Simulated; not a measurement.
# V_F in BaLiF3 (Pm-3m): charge-transition levels and formation energies, part 2 of 2

Wanted: the transition levels of a vacancy in BaLiF3 (Pm-3m), from a cell of 80 host atoms with 1 F taken out.

Place-levels on PBEsol runs: charge-transition levels and formation energies with image-charge correction and potential alignment at the atomic sites.

So far. Step 3 (Placing the levels, PBEsol): Under PBEsol the gap is 6.62 eV, (+1/0) 5.73, (0/−1) 6.64 (outside the gap) eV.

## 4. The same at the relaxations' own k-points

The relaxations' own energies give the levels at their sampling, for comparison.

File levels.relax_mesh.yaml:

```yaml
host:
  run: host.relax.run
  levels_from: { run: edges.relax.run }
states: [qm1.relax.run, q0_M1.relax.run, qp1.relax.run, qm1_M2.relax.run]
chemical_potentials:
  F:
    energy: -797.642924
    dataset: <sha256 of the dataset>
```

Started as:

```console
dft place-levels levels.relax_mesh.yaml -- --threads 4 --pin off --max-ram 7536MiB
```

Numbers of over 12 decimals in the logs are rounded to 6 here.

What it wrote:

```text
(+1/0) 5.681 eV above the valence edge, 0.935 eV under the conduction edge
(0/-1) 6.503 eV above the valence edge, 0.114 eV under the conduction edge
formation energy of charge +1: +0.784 eV with the Fermi level at the valence edge
formation energy of charge 0: +6.466 eV with the Fermi level at the valence edge
formation energy of charge -1: +12.968 eV with the Fermi level at the valence edge
  edges by pbesol of host.levels_from (edges.relax.run), its mesh sampled to repeats of 27.71 Å (the valence edge +0.003 eV and the conduction edge -0.189 eV from those of the host's own run), gap 6.617 eV; the host is sampled to repeats of 11.20 Å
[... the lines on each state left out ...]
```

Wall time 0.23 s (4 threads of Intel Xeon Platinum 8124M at 3.00GHz (Skylake/Cascade Lake), shared host).

Levels between neighbouring charges, in eV above the valence top:

```csv
,gap (eV),(+1/0),(0/−1)
"one point at (¼, ¼, ¼)",6.62,5.68,6.50
a 2×2×2 shifted mesh,6.62,5.73,6.64
```

Going from one point at (¼, ¼, ¼) to a 2×2×2 shifted mesh moves the levels that carry no band-filling term by up to 0.14 eV and formation energies against the elements by up to 0.22 eV.

## 5. Placing the levels, r2SCAN

r2SCAN on the same structure is run to see how far the result rests on the functional, though not on the errors that semilocal functionals share; the sampling changes too, to one point at (¼, ¼, ¼), so differences hold both changes.

File qm1.r2scan/input.yaml:

```yaml
crystal:
  checkpoint: "../qm1.relax.run"
  host: checkpoint
total_charge: -1
basis:
  ecutwfc: 500
  xc_grid: 2
hamiltonian:
  xc: r2scan
kpoints:
  mp_grid: { grid: [1, 1, 1], shift: [0.25, 0.25, 0.25] }
scf:
  occupations: { method: fermi_dirac, width: 0.01 }
  max_iter: 80
output:
  forces: true
  eigenvalues: true
  charged_corrections:
    epsilon: 2.69
    static_epsilon: 15.66
    defect_position: [0.5, 0.25, 0.75]
  eigenstates: { localisation: true }
  populations: true
  band_densities: [{ bands: [v1, v1] }, { bands: [c1, c1] }]
  write_density: true
  write_potential: true
  volumetric_format: npy
checkpoint:
  write: "../qm1.r2scan.run"
  compress: false
  write_wavefunctions: false
  write_every: 100000
```

Run time: 42 s. Hardware: 4 threads; peak memory 2.9 GiB; 2.6 min of CPU time.

File levels.r2scan.yaml:

```yaml
host:
  run: host.r2scan.run
  levels_from: { run: edges.r2scan.run }
states: [qm1.r2scan.run, q0_M1.r2scan.run, qp1.r2scan.run, qm1_M2.r2scan.run]
geometry_from:
  qm1.r2scan.run: qm1.relax.run
  q0_M1.r2scan.run: q0_M1.relax.run
  qp1.r2scan.run: qp1.relax.run
  qm1_M2.r2scan.run: qm1_M2.relax.run
chemical_potentials:
  F:
    energy: -806.855705
    dataset: <sha256 of the dataset>
```

Started as:

```console
dft place-levels levels.r2scan.yaml -- --threads 4 --pin off --max-ram 7536MiB
```

What it wrote:

```text
(+1/0) 6.127 eV above the valence edge, 1.303 eV under the conduction edge
(0/-1) 7.255 eV above the valence edge, 0.176 eV under the conduction edge
formation energy of charge +1: +0.803 eV with the Fermi level at the valence edge
formation energy of charge 0: +6.930 eV with the Fermi level at the valence edge
formation energy of charge -1: +14.185 eV with the Fermi level at the valence edge
  edges by r2scan of host.levels_from (edges.r2scan.run), its mesh sampled to repeats of 27.71 Å (the valence edge +0.005 eV and the conduction edge -0.188 eV from those of the host's own run), gap 7.430 eV; the host is sampled to repeats of 11.20 Å
[... the lines on each state left out ...]
```

The job ended after 0.37 s (4 threads).

Under r2SCAN the gap is 7.43 eV, (+1/0) 6.13, (0/−1) 7.25 eV.

## 6. Another choice

The levels are placed again with one choice changed, to see how much they rest on it.

levels.try0.yaml is levels.point.yaml with these lines changed:

```diff
-epsilon: 2.69
-static_epsilon: 15.66
+epsilon: 500.0
+static_epsilon: 500.0
```

Started as:

```console
dft place-levels levels.try0.yaml -- --threads 4 --pin off --max-ram 7536MiB
```

What it wrote:

```text
(+1/0) 5.818 eV above the valence edge, 0.799 eV under the conduction edge
(0/-1) 6.557 eV above the valence edge, 0.060 eV under the conduction edge
formation energy of charge +1: +0.724 eV with the Fermi level at the valence edge
formation energy of charge 0: +6.542 eV with the Fermi level at the valence edge
formation energy of charge -1: +13.098 eV with the Fermi level at the valence edge
vertical -1 to 0: no energy, since no alignment is typed
vertical +1 to 0: no energy, since no alignment is typed
vertical -1 to 0: no energy, since no alignment is typed
[...]
[... the lines on each state left out ...]
```

The job ended after 0.72 s (4 threads of Intel Xeon Platinum 8124M at 3.00GHz (Skylake/Cascade Lake), shared host).

The change: a very large dielectric constant, which removes the point-charge term and changes the alignment.

Levels in eV above the valence top; the changed ones are not the defect's:

```csv
,gap (eV),(+1/0),(0/−1)
changed,6.62,5.82,6.56
as set up,6.62,5.73,6.64
```

The largest shift is 0.09 eV.

## 7. Side by side

Levels between neighbouring charges, in eV above each run's own valence top:

```csv
,gap (eV),(+1/0),(0/−1),CPU time a state at this stage (restarts are quicker than cold starts)
"PBEsol, 2×2×2 shifted mesh",6.62,5.73,6.64,7.5 min
"r2SCAN on PBEsol structures, (¼, ¼, ¼)",7.43,6.13,7.25,5.1 min
```

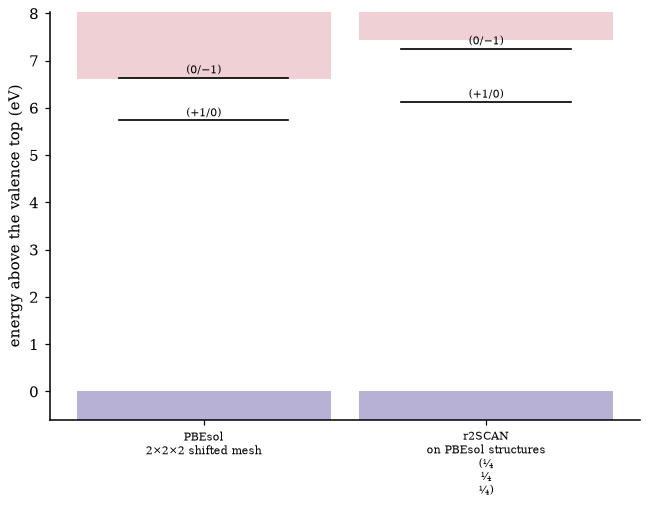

Levels between stable charges at each rung, each against its own band edges (shaded).

## 8. Outcome

* gap of the host: 6.62 eV (PBEsol)
* level (plus 1/0): 5.73 eV above the valence top
* level (0/minus 1): 6.64 eV above the valence top, past the conduction bottom
* lowest of the charges placed, just above the valence top (0.02 eV): +1
* lowest of the charges placed, just below the conduction bottom (0.02 eV): 0
* lowest formation energy at mid-gap of the charges run, elemental references: 4.12 eV

**Reading.** Of the charges placed (−1, 0 and +1), the lowest changes at 5.73 eV (+1/0) above the valence top, in a gap of 6.62 eV. (0/−1) lies 0.03 eV from a band edge, less than the doubt on such levels. Charges above +1 were not placed, so these runs say nothing of levels that involve them. States placed: +1 at 0 μB; 0 at 1 μB; −1 at 0 μB and 2 μB. Other spin states or structures, where not listed, weren't placed. Going from one point at (¼, ¼, ¼) to a 2×2×2 shifted mesh moves the levels that carry no band-filling term by up to 0.14 eV and formation energies against the elements by up to 0.22 eV. The program doubts the alignment of potentials for at least one state, a sign that the cell is small. Keep in mind: PBEsol makes the gap too small and tends to spread out bound carriers; where a gas molecule sets a chemical potential or the host's formation energy, its binding is uncorrected; spin–orbit coupling, which can matter with heavy atoms, is left out.

[Logs are printed without paths, hosts, clocks, repeated set-up lines and the standing remarks that a program may print on its own settings, such as how far it seeks lower states.]

[Hosts, paths, dates, database ids (printed as entryN), source tags and the programs' standing remarks are cut or masked in the printed files.]

[Where a table of states has a column of steps, it counts the stored structures, which are thinned; the runs took as many ionic steps or more.]

[A defect's name tells the site on which it was built; relaxed atoms can leave that site.]

[For some hosts the program warned that the k-mesh of the response run may be too coarse for force constants and the static dielectric constant; such warnings are not shown here.]
